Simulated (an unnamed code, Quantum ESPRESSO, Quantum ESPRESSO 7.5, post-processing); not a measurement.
## Os(0001), 4 layers: capacitance across a vacuum gap

Aim: potential against charge for Os(0001), 4 layers facing a metal electrode, and the capacitance that follows.

Program: Quantum ESPRESSO 7.5. Level of theory: plane-wave DFT, PBEsol, GBRV ultrasoft pseudopotentials (geometry by the unnamed code with PAW datasets; geometry under PBE). Results are calculated unless marked as measured.

**Measured values to reproduce.**

“Anisotropic work function of elemental crystals” (2019, arxiv:1902.07811) quotes from earlier work for Os (polycrystalline sample, no single face): work function, loosely compared (polycrystalline sample, no single face) 4.84 eV.

This is a report of a sequence of runs, with most program output left out.

## (1) The starting structure

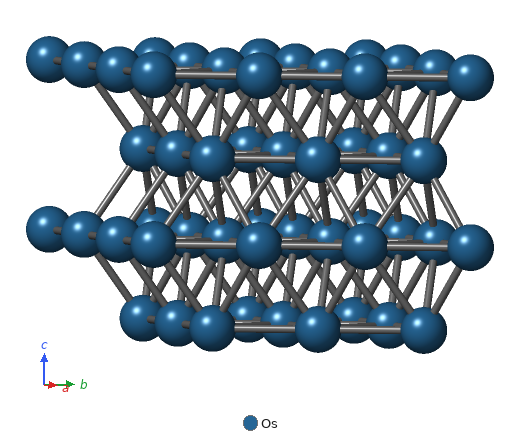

The starting structure, seen from the side, with the c axis up (osmium blue). 3×3×1 cells are drawn. Some periodic images of atoms are drawn too.

The cell holds 4 atoms: 4 Os. Cell: a = 2.740 Å, b = 2.740 Å, c = 21.490 Å, α = 90.0°, β = 90.0°, γ = 60.0°. It derives from Os. Vacuum lies along c.

## (2) Geometry from the unnamed code

A relaxation in the unnamed code fixes the structure of this slab for the runs on it.

Contents of input.yaml:

```yaml
crystal:
  lattice:
    - [2.74, 0.0, 0.0]
    - [1.37, 2.3729096064, 0.0]
    - [0.0, 0.0, 21.48969]
  atoms:
    - { symbol: Os, position: [0.6666666667, 0.6666666667, 0.3490045692] }
    - { symbol: Os, position: [0.0, 0.0, 0.4496681897] }
    - { symbol: Os, position: [0.6666666667, 0.6666666667, 0.5503318103] }
    - { symbol: Os, position: [0.0, 0.0, 0.6509954308] }
kpoints:
  mp_grid: { grid: [12, 12, 1] }
hamiltonian:
  xc: pbe
scf:
  occupations: { method: fermi_dirac, width: 0.1 }
  convergence: { dr2_threshold: 1.0e-08 }
efield:
  axis: 3
  dipole_correction: true
  ramp_position: 0.97
  ramp_width: 0.04
relax:
  f_tol: 0.01
  constraints: [{ sites: [0, 1] }]
output:
  write_potential: true
  write_density: true
  volumetric_format: npy
```

Started as:

```sh
$ dft run input.yaml --threads 4 --pin off --max-ram 8192MiB --backend cpu --events-out ev --progress --plain --runs-dir out
```

Elapsed: 8.8 s, on 4 threads of Arm Neoverse V2, shared host; peak memory 0.43 GiB; 34 s of CPU time.

Step by step:

```csv
step,energy less that of the first step (eV),largest force component (eV/Å)
1,0.0000,0.5722
2,0.0118,0.8684
3,-0.0129,0.0653
4,-0.0131,0.0085
```

Relaxation step 2 was tried and not accepted.

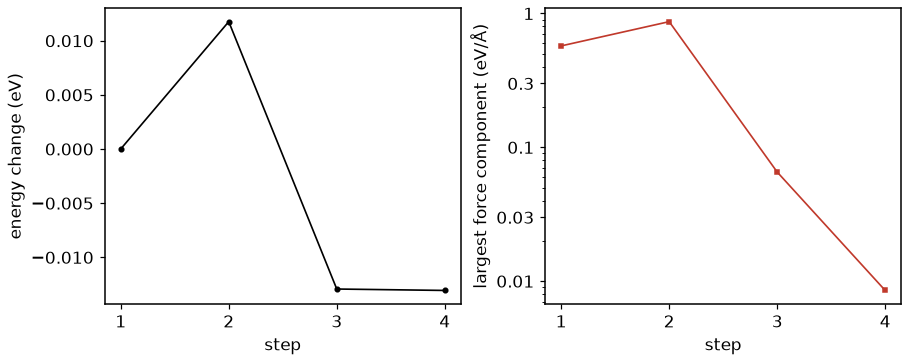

Energy and largest force along the relaxation.

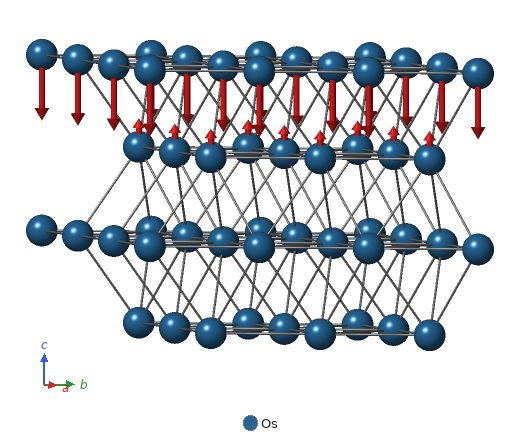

Displacements in the relaxation, exaggerated; the longest in the cell stands for 0.04 Å. 3×3×1 cells are drawn. Some periodic images of atoms are drawn too.

The atoms that moved most (Å):

```csv
atom,dx,dy,dz,length
Os4,0.000,0.000,-0.035,0.035
Os3,0.000,0.000,0.010,0.010
```

The relaxed structure:

```xyz
4
Lattice="2.7400 0.0000 0.0000 1.3700 2.3729 0.0000 0.0000 0.0000 21.4897" Properties=species:S:1:pos:R:3
Os    2.7400    1.5819    7.5000
Os    0.0000    0.0000    9.6632
Os    2.7400    1.5819   11.8368
Os    0.0000    0.0000   13.9542
```

The relaxation lowers the energy by 3 meV an atom. Held were the atoms numbered 1 and 2; the forces quoted are those on the free ones.

Read from the output:

```
free energy                     : -45535.7952 eV
energy at zero smearing         : -45535.7370 eV
smearing term TS                : 0.1163 eV
Fermi energy                    : 7.270 eV
symmetry operations             : 6
work function of the upper face : 5.341 eV
work function of the lower face : 5.362 eV
dipole along the normal         : 7.30e-4 e·Å
```

## (3) Ground state: charge -0.0195 e

ESM with bc3 puts vacuum below and a metal electrode at the cell's upper end, z = c/2, which holds the counter charge and sets the zero of potential. tot_charge counts missing electrons, so a negative value adds electrons. The energies and forces that the log prints for charged cells are not used here.

Level of this step: plane-wave DFT, PBEsol, GBRV ultrasoft pseudopotentials (Quantum ESPRESSO 7.5).

Contents of q0.in:

```
&control
  prefix = 'q0'
  outdir = './out'
  pseudo_dir = './pseudo'
  calculation = 'scf'
  tprnfor = .true.
/
&system
  ibrav = 0
  nat = 4
  ntyp = 1
  ecutwfc = 40
  ecutrho = 200
  occupations = 'smearing'
  smearing = 'mv'
  degauss = 0.02
  assume_isolated = 'esm'
  esm_bc = 'bc3'
  tot_charge = -0.0195
/
&electrons
  conv_thr = 1e-08
  mixing_beta = 0.4
  electron_maxstep = 120
  mixing_mode = 'local-TF'
/
ATOMIC_SPECIES
  Os  190.2300  os_pbesol_v1.2.uspp.F.UPF
CELL_PARAMETERS angstrom
  2.74000000001769 0.00000000000000 0.00000000000000
  1.37000000000884 2.37290960638468 0.00000000000000
  0.00000000000000 0.00000000000000 21.48969000000000
ATOMIC_POSITIONS crystal
  Os  0.666666666667 0.666666666667 -0.126903194644
  Os  0.000000000000 0.000000000000 -0.026239574144
  Os  0.666666666667 0.666666666667 0.074906673231
  Os  -0.000000000000 -0.000000000000 0.173437137200
K_POINTS automatic
  12 12 1 0 0 0
```

Started as:

```sh
$ OMP_NUM_THREADS=1 mpirun -n 4 pw.x -nk 4 -in q0.in > q0.out
```

Read from the output:

```
Fermi energy                                                   : -2.659 eV
vacuum line at the lower end of the cell, over the Fermi level : 5.498 eV
slope of the potential above                                   : -0.5447 eV/Å
vacuum line at the upper end of the cell, over the Fermi level : 2.658 eV
```

The potential energy, planar mean oscillates, so the rows of the table below give means over windows of 1.12 Å about each position, cut where the curve ends. Its maxima inside the range that stand out by 2 % of the span (Å: eV): -2.7: -10.6, -1.7: -2.59, -0.6: -11.1, 0.6: -2.76, 1.6: -11.2, 2.7: -3.14, 3.7: -10.6, 6.0: 4.96. Its minima: -3.1: -13.6, -2.4: -13.8, -1.0: -14.3, -0.1: -14.2, 1.2: -14.3, 2.0: -14.4, 3.4: -13.8, 4.1: -13.7.

Electrostatic potential energy of an electron; zero at the Fermi level. Table of potential energy, planar mean by z; means over each step:

```csv
z (Å),"potential energy, planar mean (eV)"
-10.18,5.50
-9.06,5.50
-7.94,5.50
-6.82,5.50
-5.70,5.45
-4.58,4.60
-3.46,-6.34
-2.34,-10.4
-1.22,-8.79
-0.10,-10.3
1.02,-9.34
2.14,-9.90
3.26,-9.97
4.38,-7.33
5.50,4.21
6.62,4.81
7.74,4.28
8.86,3.68
9.98,3.07
```

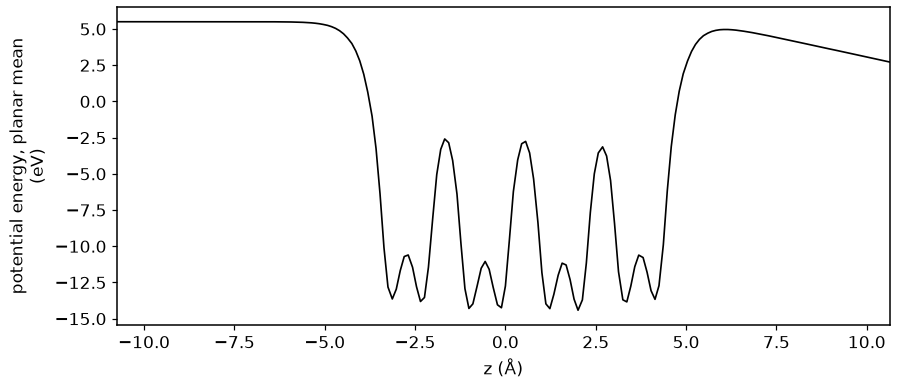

Potential energy, planar mean, plotted against z.

The run needed 27 iterations to bring the estimated error under 1e-08 Ry.

Inside the slab this potential holds the local part of the pseudopotentials, which can be repulsive at the nuclei; only its value in the vacuum has a meaning of its own.

Gauss's law asks for a slope of 180.95 q/A = -0.543 eV/Å in the gap; the run gives -0.545.

## (4) Ground state: charge -0.0098 e

The charge is stepped; where the run before has converged, its density is the start.

q1.in, as its differences from the input of step 3:

```diff
@@ -1,3 +1,3 @@
 &control
-  prefix = 'q0'
+  prefix = 'q1'
   outdir = './out'
@@ -18,3 +18,3 @@
   esm_bc = 'bc3'
-  tot_charge = -0.0195
+  tot_charge = -0.0098
 /
@@ -25,2 +25,3 @@
   mixing_mode = 'local-TF'
+  startingpot = 'file'
 /
```

Started as:

```sh
$ cp -r out/q0.save out/q1.save
$ OMP_NUM_THREADS=1 mpirun -n 4 pw.x -nk 4 -in q1.in > q1.out
```

Numbers from this step:

| Property | Result |
| --- | --- |
| Fermi energy | -4.060 eV |
| vacuum line at the lower end of the cell, over the Fermi level | 5.511 eV |
| slope of the potential above | -0.2738 eV/Å |
| vacuum line at the upper end of the cell, over the Fermi level | 4.060 eV |

The electrode's potential over the Fermi level goes from 2.658 to 4.060 eV, the far face's from 5.498 to 5.511 eV.

## (5) Self-consistent run

q2.in, as its differences from the input of step 4:

```diff
@@ -1,3 +1,3 @@
 &control
-  prefix = 'q1'
+  prefix = 'q2'
   outdir = './out'
@@ -18,3 +18,3 @@
   esm_bc = 'bc3'
-  tot_charge = -0.0098
+  tot_charge = 0.0
 /
```

Started as:

```sh
$ cp -r out/q1.save out/q2.save
$ OMP_NUM_THREADS=1 mpirun -n 4 pw.x -nk 4 -in q2.in > q2.out
```

Numbers from this step:

| Item | Value |
| --- | --- |
| Fermi energy | -5.490 eV |
| vacuum line at the lower end of the cell, over the Fermi level | 5.507 eV |
| slope of the potential above | -5.15e-5 eV/Å |
| vacuum line at the upper end of the cell, over the Fermi level | 5.490 eV |

The run needed 31 iterations to bring the estimated error under 1e-08 Ry.

The electrode's potential over the Fermi level goes from 4.060 to 5.490 eV, the far face's from 5.511 to 5.507 eV.

## (6) Self-consistent run: charge 0.0098 e

q3.in, as its differences from the input of step 5:

```diff
@@ -1,3 +1,3 @@
 &control
-  prefix = 'q2'
+  prefix = 'q3'
   outdir = './out'
@@ -18,3 +18,3 @@
   esm_bc = 'bc3'
-  tot_charge = 0.0
+  tot_charge = 0.0098
 /
```

Started as:

```sh
$ cp -r out/q2.save out/q3.save
$ OMP_NUM_THREADS=1 mpirun -n 4 pw.x -nk 4 -in q3.in > q3.out
```

Read from the output:

| Item | Value |
| --- | --- |
| Fermi energy | -6.931 eV |
| vacuum line at the lower end of the cell, over the Fermi level | 5.505 eV |
| slope of the potential above | 0.2737 eV/Å |
| vacuum line at the upper end of the cell, over the Fermi level | 6.932 eV |

The electrode's potential over the Fermi level goes from 5.490 to 6.932 eV, the far face's from 5.507 to 5.505 eV.

## (7) Self-consistent run: charge 0.0195 e

q4.in, as its differences from the input of step 6:

```diff
@@ -1,3 +1,3 @@
 &control
-  prefix = 'q3'
+  prefix = 'q4'
   outdir = './out'
@@ -18,3 +18,3 @@
   esm_bc = 'bc3'
-  tot_charge = 0.0098
+  tot_charge = 0.0195
 /
```

Started as:

```sh
$ cp -r out/q3.save out/q4.save
$ OMP_NUM_THREADS=1 mpirun -n 4 pw.x -nk 4 -in q4.in > q4.out
```

Numbers from this step:

* Fermi energy: -8.371 eV
* vacuum line at the lower end of the cell, over the Fermi level: 5.513 eV
* slope of the potential above: 0.5446 eV/Å
* vacuum line at the upper end of the cell, over the Fermi level: 8.372 eV

The electrode's potential over the Fermi level goes from 6.932 to 8.372 eV, the far face's from 5.505 to 5.513 eV.

## (8) SCF with pw.x: charge 0.039 e

q5.in, as its differences from the input of step 7:

```diff
@@ -1,3 +1,3 @@
 &control
-  prefix = 'q4'
+  prefix = 'q5'
   outdir = './out'
@@ -18,3 +18,3 @@
   esm_bc = 'bc3'
-  tot_charge = 0.0195
+  tot_charge = 0.039
 /
```

Started as:

```sh
$ cp -r out/q4.save out/q5.save
$ OMP_NUM_THREADS=1 mpirun -n 4 pw.x -nk 4 -in q5.in > q5.out
```

Read from the output:

```
Fermi energy                                                   : -11.29 eV
vacuum line at the lower end of the cell, over the Fermi level : 5.515 eV
slope of the potential above                                   : 1.089 eV/Å
vacuum line at the upper end of the cell, over the Fermi level : 11.29 eV
```

The electrode's potential over the Fermi level goes from 8.372 to 11.292 eV, the far face's from 5.513 to 5.515 eV.

Gauss's law asks for a slope of 180.95 q/A = 1.085 eV/Å in the gap; the run gives 1.089.

Each curve counts from the Fermi level of its own run.

The potential energy (potential at -0.0195 e) oscillates, so the rows of the table below give means over windows of 1.12 Å about each position, cut where the curve ends. Its maxima inside the range that stand out by 2 % of the span (Å: eV): -2.7: -10.6, -1.7: -2.59, -0.6: -11.1, 0.6: -2.76, 1.6: -11.2, 2.7: -3.14, 3.7: -10.6, 6.0: 4.96. Its minima: -3.1: -13.6, -2.4: -13.8, -1.0: -14.3, -0.1: -14.2, 1.2: -14.3, 2.0: -14.4, 3.4: -13.8, 4.1: -13.7.

The runs together. The potential energy by z; means over each step:

```csv
z (Å),potential at -0.0195 e (eV),potential at -0.0098 e (eV),potential at 0 e (eV),potential at 0.0098 e (eV),potential at 0.0195 e (eV),potential at 0.039 e (eV)
-10.18,5.50,5.51,5.51,5.51,5.51,5.51
-9.06,5.50,5.51,5.51,5.51,5.51,5.51
-7.94,5.50,5.51,5.51,5.51,5.51,5.51
-6.82,5.50,5.51,5.50,5.50,5.51,5.51
-5.70,5.45,5.47,5.46,5.46,5.47,5.47
-4.58,4.60,4.61,4.61,4.60,4.61,4.61
-3.46,-6.34,-6.33,-6.33,-6.34,-6.33,-6.33
-2.34,-10.4,-10.4,-10.4,-10.4,-10.4,-10.4
-1.22,-8.79,-8.78,-8.79,-8.79,-8.78,-8.78
-0.10,-10.3,-10.3,-10.3,-10.3,-10.3,-10.3
1.02,-9.34,-9.33,-9.33,-9.34,-9.34,-9.34
2.14,-9.90,-9.89,-9.90,-9.90,-9.90,-9.90
3.26,-9.97,-9.97,-9.97,-9.97,-9.97,-9.97
4.38,-7.33,-7.33,-7.33,-7.33,-7.33,-7.33
5.50,4.21,4.29,4.36,4.45,4.53,4.72
6.62,4.81,5.12,5.43,5.76,6.09,6.78
7.74,4.28,4.88,5.49,6.11,6.74,8.03
8.86,3.68,4.57,5.49,6.42,7.35,9.25
9.98,3.07,4.27,5.49,6.72,7.96,10.5
```

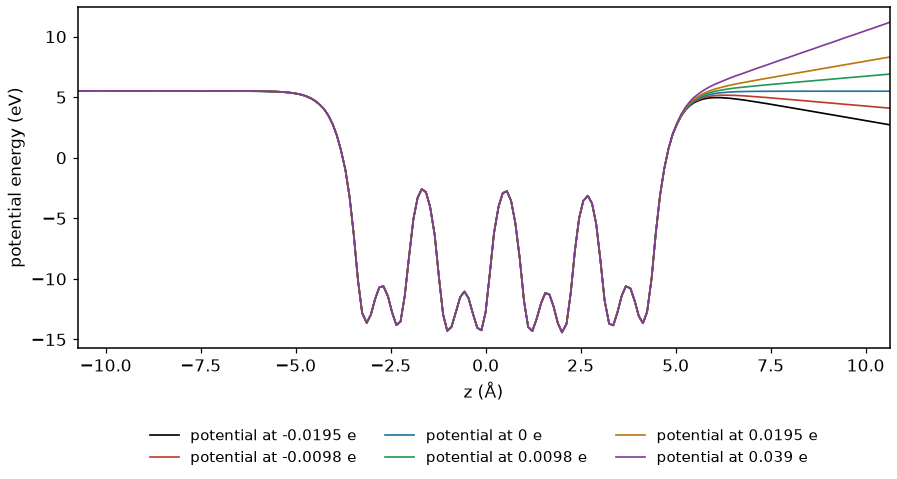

Potential energy against z.

## (9) Potential against charge, and the capacitance

Read from the output:

| Quantity | Value |
| --- | --- |
| mean capacitance (straight-line fit) | 1.669 μF/cm² |
| effective gap ε₀/C | 5.305 Å |

Electrode's potential less the Fermi level against charge of the slab:

```csv
charge of the slab (1e13 e/cm²),electrode's potential less the Fermi level (eV)
-3.00,2.66
-1.51,4.06
0.00,5.49
1.51,6.93
3.00,8.37
6.00,11.3
```

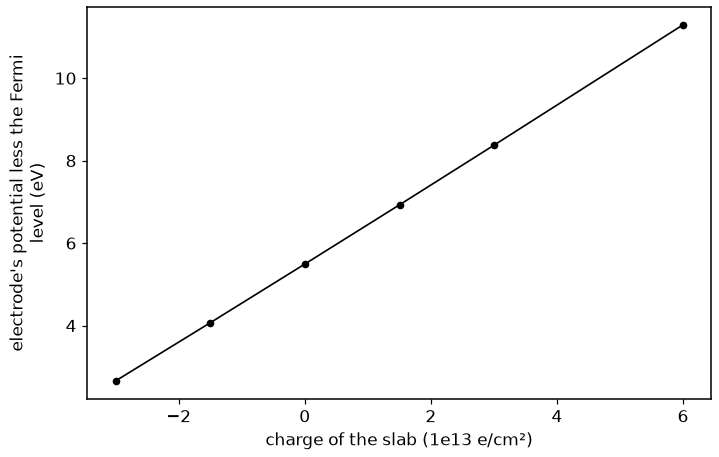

Electrode's potential less the Fermi level against charge of the slab.

The differential capacitance by charge of the slab:

```csv
charge of the slab (1e13 e/cm²),differential capacitance (μF/cm²)
-2.25,1.71
-0.75,1.69
0.75,1.67
2.25,1.66
4.50,1.65
```

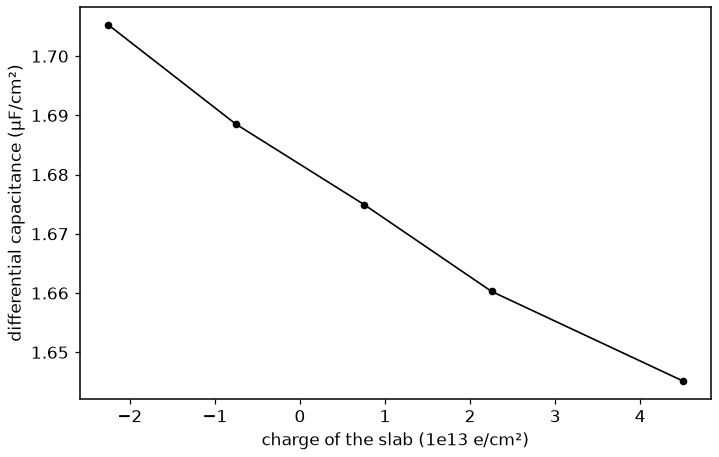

Differential capacitance against charge of the slab.

## (10) Self-consistent run: constant Fermi level -3.0 eV

GC-SCF turns the question round: the Fermi level is set (gcscf_mu, against the electrode) and the charge is found.

mu0.in, as its differences from the input of step 8:

```diff
@@ -1,3 +1,3 @@
 &control
-  prefix = 'q5'
+  prefix = 'mu0'
   outdir = './out'
@@ -18,10 +18,14 @@
   esm_bc = 'bc3'
-  tot_charge = 0.039
+  lgcscf = .true.
+  gcscf_mu = -3.0
+  gcscf_conv_thr = 0.001
 /
 &electrons
-  conv_thr = 1e-08
-  mixing_beta = 0.4
-  electron_maxstep = 120
-  mixing_mode = 'local-TF'
-  startingpot = 'file'
+  conv_thr = 1e-09
+  mixing_beta = 0.2
+  electron_maxstep = 160
+  mixing_mode = 'TF'
+  diagonalization = 'rmm-davidson'
+  diago_rmm_conv = .false.
+  diago_full_acc = .true.
 /
```

Started as:

```sh
$ OMP_NUM_THREADS=1 mpirun -n 4 pw.x -nk 4 -in mu0.in > mu0.out
```

This step gave:

```
Fermi energy                                                   : -2.999 eV
charge found by GC-SCF                                         : -0.01710 e
vacuum line at the lower end of the cell, over the Fermi level : 5.497 eV
slope of the potential above                                   : -0.4776 eV/Å
vacuum line at the upper end of the cell, over the Fermi level : 2.999 eV
```

The potential energy, planar mean oscillates, so the rows of the table below give means over windows of 1.12 Å about each position, cut where the curve ends. Its maxima inside the range that stand out by 2 % of the span (Å: eV): -2.7: -10.6, -1.7: -2.60, -0.6: -11.1, 0.6: -2.77, 1.6: -11.2, 2.7: -3.14, 3.7: -10.6, 6.2: 5.00. Its minima: -3.1: -13.6, -2.4: -13.8, -1.0: -14.3, -0.1: -14.3, 1.2: -14.3, 2.0: -14.4, 3.4: -13.8, 4.1: -13.7.

Electrostatic potential energy of an electron; zero at the Fermi level. The potential energy, planar mean by z; means over each step:

```csv
z (Å),"potential energy, planar mean (eV)"
-10.18,5.50
-9.06,5.50
-7.94,5.50
-6.82,5.49
-5.70,5.45
-4.58,4.60
-3.46,-6.34
-2.34,-10.4
-1.22,-8.80
-0.10,-10.3
1.02,-9.34
2.14,-9.90
3.26,-9.98
4.38,-7.34
5.50,4.23
6.62,4.88
7.74,4.42
8.86,3.90
9.98,3.36
```

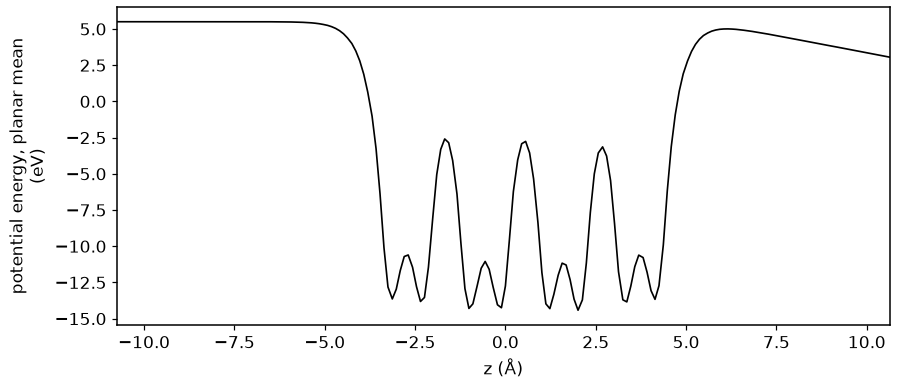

Potential energy, planar mean against z.

Gauss's law asks for a slope of 180.95 q/A = -0.476 eV/Å in the gap; the run gives -0.478.

## (11) Ground state: constant Fermi level -5.0 eV

mu1.in, as its differences from the input of step 10:

```diff
@@ -1,3 +1,3 @@
 &control
-  prefix = 'mu0'
+  prefix = 'mu1'
   outdir = './out'
@@ -19,3 +19,3 @@
   lgcscf = .true.
-  gcscf_mu = -3.0
+  gcscf_mu = -5.0
   gcscf_conv_thr = 0.001
```

Started as:

```sh
$ OMP_NUM_THREADS=1 mpirun -n 4 pw.x -nk 4 -in mu1.in > mu1.out
```

Read from the output:

| Quantity | Value |
| --- | --- |
| Fermi energy | -5.000 eV |
| charge found by GC-SCF | -0.003341 e |
| vacuum line at the lower end of the cell, over the Fermi level | 5.495 eV |
| slope of the potential above | -0.09336 eV/Å |
| vacuum line at the upper end of the cell, over the Fermi level | 5.000 eV |

Gauss's law asks for a slope of 180.95 q/A = -0.093 eV/Å in the gap; the run gives -0.093.

(Part 1 of 2 ends here.)

[Logs are printed without paths, hosts, clocks, repeated set-up lines and the standing remarks that a program may print on its own settings, such as how far it seeks lower states.]

[Hosts, paths, dates, database ids (printed as entryN), source tags and the programs' standing remarks are cut or masked in the printed files.]

[Maps of the electrostatic potential energy from the unnamed code leave out the sawtooth potential of an applied field or a dipole correction, so their vacuum need not be flat; planar profiles and work functions include it.]
